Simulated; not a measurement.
**Run report: Hf₂S, single-point calculation**

Hf₂S (P6₃/mmc, 6 atoms in the cell), computed with DFT, r2SCAN, plane waves, PAW, no spin polarisation.

The structure derives from a Materials Project entry.

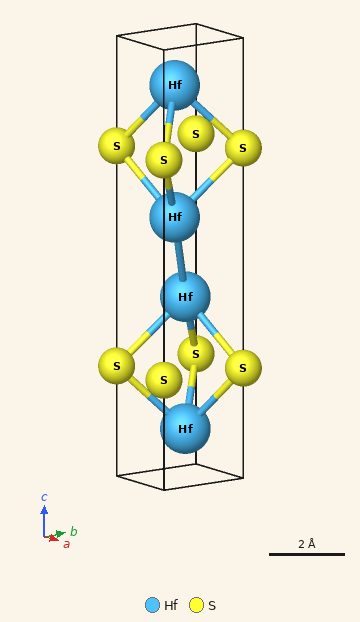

The structure as given in the input (ball-and-stick view of the cell of the calculation, seen slightly off an axis). Near neighbours in the crystal (not all of them lie inside the picture): Hf has 3 Hf at 3.08 Å and 3 S at 2.65 Å; S has 6 Hf at 2.65 Å.

**Key numbers**

```csv
quantity,value
outcome,converged
space group (tolerance 0.01 Å),P6₃/mmc (194)
electrons treated,116
free energy,−64750.8520 eV
Fermi energy,17.947 eV
gap on the k-point mesh,none (metallic)
pressure,−3.87 GPa
largest force (length of the vector),0.008 eV/Å
hardware,"1 thread of Intel Xeon @ 2.70GHz, 189 GiB of memory available, shared host"
wall time,77 s
peak memory,0.87 GiB
```

Settings chosen away from the usual ones: scf.occupations.width removed; scf.occupations.method set to tetrahedron (from gaussian). The program warns: forces and stress from tetrahedron occupations may miss the slope of the energy. Spin–orbit coupling is left out, which matters for Hf.

**Input file**
```yaml
crystal:
  lattice:
    - [3.4188695682, 0.0, 0.0]
    - [-1.7094347841, 2.9608278983, 0.0]
    - [0.0, 0.0, 11.8297636555]
  atoms:
    - { symbol: Hf, position: [0.6666666667, 0.3333333333, 0.8998637646] }
    - { symbol: Hf, position: [0.3333333333, 0.6666666667, 0.3998637646] }
    - { symbol: Hf, position: [0.6666666667, 0.3333333333, 0.6001362354] }
    - { symbol: Hf, position: [0.3333333333, 0.6666666667, 0.1001362354] }
    - { symbol: S, position: [0.0, 0.0, 0.75] }
    - { symbol: S, position: [0.0, 0.0, 0.25] }
basis:
  ecutwfc: 500
kpoints:
  mp_grid: { grid: [12, 12, 4] }
hamiltonian:
  xc: r2scan
scf:
  occupations: { method: tetrahedron }
output:
  forces: true
  eigenvalues: true
  stress: true
```

Command:
```bash
dft run input.yaml --threads 1 --pin off --max-ram 2560MiB --backend cpu --events-out ev --progress --plain --runs-dir out
```

**Output**
```
Warning: output.forces, output.stress, relax.cell or npt_langevin: where a Kohn–Sham band that disperses or a degenerate level is filled in part under the method tetrahedron, the forces or the stress that this run publishes need not agree with its energy (scf.occupations.method in the input reference, under Limitations); prefer a smearing scheme for the forces or the stress
Engine: dft, x86_64-unknown-linux-gnu
Pseudopotentials: kind: paw
Pseudopotential: Hf, paw, valence charge 26, recommended cutoff 500 eV (meta_gga), Hf.paw
Pseudopotential: S, paw, valence charge 6, recommended cutoff 500 eV (meta_gga), S.paw
Functional definition: r2SCAN
  parameter k0 = 0.174
  parameter k1 = 0.065
  parameter a1 = 4.9479
  exchange = r2scan_x(k0 = k0, k1 = k1, a1 = a1)
  correlation = r2scan_c
Crystal: 6 atoms, lattice volume = 119.749 Å³
Basis set: ecut = 500 eV, 3067 PW (Γ), exchange–correlation on 100×100×360 points (64 copies of the dense FFT grid, shifted against one another)
Bands: 70, of which v1, the nominal top of the filled ones, is band 58 counted from 1 (57 counted from 0)
Symmetry: 24 space group operations
Space group: P63/mmc (ITA 194), of the structure as read, at distance tolerance 4.9e-5 Å
k-points: 57 of 576
Non-local potential: Hf, projectors of the file, l = 0: 3, l = 1: 2, l = 2: 2, l = 3: 3
Non-local potential: S, projectors of the file, l = 0: 2, l = 1: 2, l = 2: 2
PAW form: soft (Blöchl's): semilocal exchange-correlation on the pseudo side does not see the compensation charge
PAW frozen core: Hf, regenerated for the run's functional (the file was generated under x = pbe(κ = 0.804, μ = 0.2195149727645171), c = pbe(β = 0.06672455060314922))
PAW frozen core: S, regenerated for the run's functional (the file was generated under x = pbe(κ = 0.804, μ = 0.2195149727645171), c = pbe(β = 0.06672455060314922))
PAW one-centre angular grid: Hf, 974 points (default); XC on 160 Gauss nodes
PAW one-centre angular grid: S, 302 points (default); XC on 160 Gauss nodes
Initial density: superposition of atomic densities (neutral atoms: chi_scale 0, normalization atom), corrected by the library's trained network
Initial wavefunctions: pseudopotential atomic-orbital guess
Functional: x = r2scan, c = r2scan; τ floored in thin density (d = 2e-4 eV/Å³)
SCF iter   1: F=—  HF=-64750.782597 eV  |F-HF|=—  |Δ(HF+E_count)|=         —  Δρ=8.80e-3  dr2=1.09e-1  dr2_τ=1.14e-1  ethr=1.77e-3  ⟨swp⟩=6.0  Hψ=13167  notcnv=0  defer=25
preconditioner: auto → Kerker (q_TF=auto, 2.714 Å⁻¹)  [metal: no gap  n_scr=52 (ndim 8)  ℏωp=35.3 eV  f_vac=0.000]
SCF iter   2: F=—  HF=-64750.852599 eV  |F-HF|=—  |Δ(HF+E_count)|=   7.00e-2  Δρ=5.13e-3  dr2=4.82e-2  dr2_τ=4.12e-3  ethr=9.42e-5  ⟨swp⟩=2.4  Hψ=8362  notcnv=0  defer=299
SCF iter   3: F=—  HF=-64750.851469 eV  |F-HF|=—  |Δ(HF+E_count)|=   1.13e-3  Δρ=3.88e-3  dr2=3.28e-2  dr2_τ=6.65e-4  ethr=4.16e-5  ⟨swp⟩=2.0  Hψ=6356  notcnv=0  defer=299
SCF iter   4: F=—  HF=-64750.852270 eV  |F-HF|=—  |Δ(HF+E_count)|=   8.01e-4  Δρ=1.02e-3  dr2=5.13e-3  dr2_τ=1.09e-4  ethr=2.83e-5  ⟨swp⟩=2.2  Hψ=6482  notcnv=0  defer=299
SCF iter   5: F=—  HF=-64750.851979 eV  |F-HF|=—  |Δ(HF+E_count)|=   2.91e-4  Δρ=3.69e-4  dr2=7.72e-4  dr2_τ=6.03e-6  ethr=4.42e-6  ⟨swp⟩=2.6  Hψ=4797  notcnv=0  defer=299
SCF iter   6: F=—  HF=-64750.851991 eV  |F-HF|=—  |Δ(HF+E_count)|=   1.22e-5  Δρ=1.03e-4  dr2=2.24e-5  dr2_τ=4.62e-7  ethr=6.66e-7  ⟨swp⟩=3.0  Hψ=6739  notcnv=0  defer=299
SCF iter   7: F=—  HF=-64750.851999 eV  |F-HF|=—  |Δ(HF+E_count)|=   7.15e-6  Δρ=3.18e-5  dr2=1.47e-6  dr2_τ=2.54e-8  ethr=1.93e-8  ⟨swp⟩=2.9  Hψ=7381  notcnv=0  defer=299
SCF iter   8: F=—  HF=-64750.852003 eV  |F-HF|=—  |Δ(HF+E_count)|=   4.19e-6  Δρ=8.98e-6  dr2=1.16e-7  dr2_τ=5.91e-9  ethr=1.27e-9  ⟨swp⟩=2.6  Hψ=7244  notcnv=0  defer=299
SCF iter   9: F=-64750.852003 eV  HF=-64750.852003 eV  |F-HF|=4.29e-10  |Δ(HF+E_count)|=   7.41e-7  Δρ=2.53e-6  dr2=6.40e-9  dr2_τ=5.47e-10  ethr=8.62e-11  ⟨swp⟩=7.0  Hψ=16265  notcnv=0
SCF 1 converged in 9 iterations: F = -64750.852003 eV  dr2 = 6.40e-9
  greatest PAW one-centre occupation: 0.998 electrons in one spin orbital (limit 2), on the Hf atom at site 2 (counted from 0), in its partial waves of l = 3
```

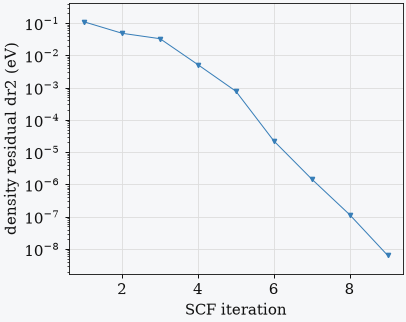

Convergence of the self-consistent field: density residual dr2 against the SCF iteration. The residual falls at every step.

```
SCF converged after 9 iterations
Stability not checked: this state was not tested for a lower state beside it, because cold or Methfessel-Paxton smearing, or corrected tetrahedra, fill the levels in a way that the test cannot read (fill_not_monotonic; see scf.lower_state_search)
Free energy (F): -64750.852003 eV
Harris-Foulkes:  -64750.852003 eV  (|F-HF|=4.29e-10)
Internal energy: -64750.852007 eV  (E = F + TS)
E sigma→0 (E₀):  -64750.852003 eV
Entropy (-TS):   0.000003 eV (0.001 meV/atom)
Fermi energy:    17.947040 eV
--- Per-component energies (eV) ---
  E_band       = -80.987146
  E_kinetic    = 1906.207557
  E_local      = -22637.724753  (includes V_loc(G=0)·N_el)
  E_nonlocal   = -4940.527101
  E_hartree    = 10602.069881
  E_xc         = -1316.975721
  E_vxc        = -1361.126293  (∫ρ·V_xc dr)
  E_paw        = -29023.916133  (= ΣΔE_a)
  E_vpaw       = 5682.262840  (= ΣTr[D̂ρ^β])
  E_aug_tail   = -0.000003  (compensation charges beyond the density's cutoff)
  E_vtau       = 65.782130  (kinetic-family band-sum trace: ∫τ·v_τ [+ j·A + Jᵃ·Aᵃ] dr)
  E_ewald      = -19341.052287
  E_core_change = 1.066554  (= ΣΔE_core)
  E_smearing   = 0.000003  (= −TS)
  E_closure    = -0.000000  (closes the sum)
  Σ components = -64750.852003   (vs F -64750.852003, Δ=0.00e0)
--- Forces (eV/Å), atoms counted from 1 ---
  atom   1  Hf    -0.00000000     0.00000000     0.00757125
  atom   2  Hf     0.00000000    -0.00000000     0.00757125
  atom   3  Hf    -0.00000000     0.00000000    -0.00757125
  atom   4  Hf     0.00000000    -0.00000000    -0.00757125
  atom   5  S     -0.00000000    -0.00000000    -0.00000000
  atom   6  S     -0.00000000     0.00000000     0.00000000
  max |Σ_I F_I| component: 1.39e-17 eV/Å
--- Stress (GPa, compression-positive) ---
       -3.730660       0.000000       0.000000
        0.000000      -3.730660      -0.000000
        0.000000      -0.000000      -4.139564
  P = ⅓ Tr σ = -3.8670 GPa (-38.670 kbar)
--- Band table (eV; the first three rows and the last of 57) ---
  k-point 0: bands = ["-46.4193", "-46.4166", "-46.3750", "-46.3723", "-14.7561", "-14.6527", "-14.3295", "-14.2740", "-14.2740", "-14.2657", "-14.2657", "-14.2172", "-14.1788", "-14.1788", "-14.1703", "-14.1703", "1.6569", "1.7624", "5.1399", "5.1438", "5.1438", "5.1496", "5.1554", "5.1554", "5.1566", "5.1566", "5.1616", "5.1616", "5.1657", "5.1701", "5.1746", "5.1845", "5.1845", "5.1850", "5.1874", "5.1874", "5.1882", "5.1889", "5.1924", "5.1924", "5.1975", "5.1975", "5.2245", "5.2245", "5.2282", "5.2283", "9.6271", "10.5854", "12.9241", "14.0310", "14.0310", "14.2009", "14.2009", "14.7215", "15.8712", "17.5340", "17.8856", "18.2752", "18.2752", "18.3812", "18.3812", "18.6634", "18.6634", "19.8281", "19.8281", "20.4412", "20.5450", "20.5450", "21.1196", "21.1196"]
  k-point 1: bands = ["-46.4189", "-46.4170", "-46.3746", "-46.3727", "-14.7438", "-14.6719", "-14.3090", "-14.2729", "-14.2729", "-14.2670", "-14.2670", "-14.2308", "-14.1774", "-14.1774", "-14.1714", "-14.1714", "1.6721", "1.7466", "5.1408", "5.1450", "5.1450", "5.1475", "5.1527", "5.1527", "5.1577", "5.1577", "5.1609", "5.1609", "5.1665", "5.1703", "5.1751", "5.1826", "5.1866", "5.1866", "5.1881", "5.1881", "5.1891", "5.1899", "5.1920", "5.1920", "5.1961", "5.1961", "5.2245", "5.2245", "5.2282", "5.2283", "9.7342", "10.3918", "13.2036", "14.0545", "14.0545", "14.1745", "14.1745", "14.4222", "16.0742", "17.0286", "18.2218", "18.2218", "18.3211", "18.3211", "18.4818", "18.9081", "18.9081", "19.8928", "19.8928", "19.9920", "20.2452", "20.2452", "20.9054", "20.9054"]
  k-point 2: bands = ["-46.4180", "-46.4180", "-46.3736", "-46.3736", "-14.7110", "-14.7110", "-14.2701", "-14.2701", "-14.2701", "-14.2701", "-14.2667", "-14.2667", "-14.1743", "-14.1743", "-14.1743", "-14.1743", "1.7090", "1.7090", "5.1437", "5.1437", "5.1484", "5.1484", "5.1484", "5.1484", "5.1593", "5.1593", "5.1593", "5.1593", "5.1685", "5.1685", "5.1786", "5.1786", "5.1891", "5.1891", "5.1891", "5.1891", "5.1902", "5.1902", "5.1927", "5.1927", "5.1927", "5.1927", "5.2245", "5.2245", "5.2282", "5.2282", "10.0253", "10.0253", "13.8095", "13.8095", "14.1130", "14.1130", "14.1130", "14.1130", "16.4938", "16.4938", "18.2304", "18.2304", "18.2304", "18.2304", "19.2584", "19.2584", "19.4232", "19.4232", "19.4232", "19.4232", "20.4777", "20.4777", "20.4778", "20.4778"]
  k-point 56: bands = ["-46.3795", "-46.3795", "-46.3770", "-46.3770", "-14.6019", "-14.6019", "-14.5680", "-14.5680", "-14.5393", "-14.5393", "-14.3570", "-14.3570", "-14.2954", "-14.2954", "-14.2570", "-14.2570", "2.8834", "2.8834", "5.1533", "5.1533", "5.1622", "5.1622", "5.1625", "5.1625", "5.1655", "5.1655", "5.1719", "5.1719", "5.1739", "5.1739", "5.1780", "5.1780", "5.1807", "5.1807", "5.1849", "5.1849", "5.1928", "5.1928", "5.1939", "5.1939", "5.2130", "5.2130", "5.2132", "5.2132", "5.2319", "5.2319", "11.1106", "11.1106", "11.2227", "11.2227", "11.8988", "11.8988", "15.9826", "15.9826", "16.3701", "16.3701", "16.7905", "16.7905", "18.1036", "18.1036", "20.1017", "20.1017", "20.6081", "20.6081", "21.0712", "21.0712", "21.8021", "21.8021", "21.9581", "21.9581"]
```

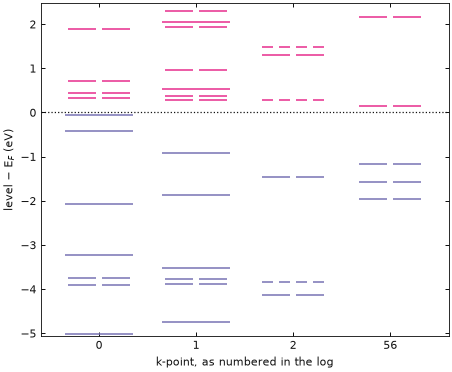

Kohn–Sham levels near the Fermi level (dotted) at the few k-points that the log prints; levels within 0.02 eV of each other stand side by side. The system is metallic on the full mesh.
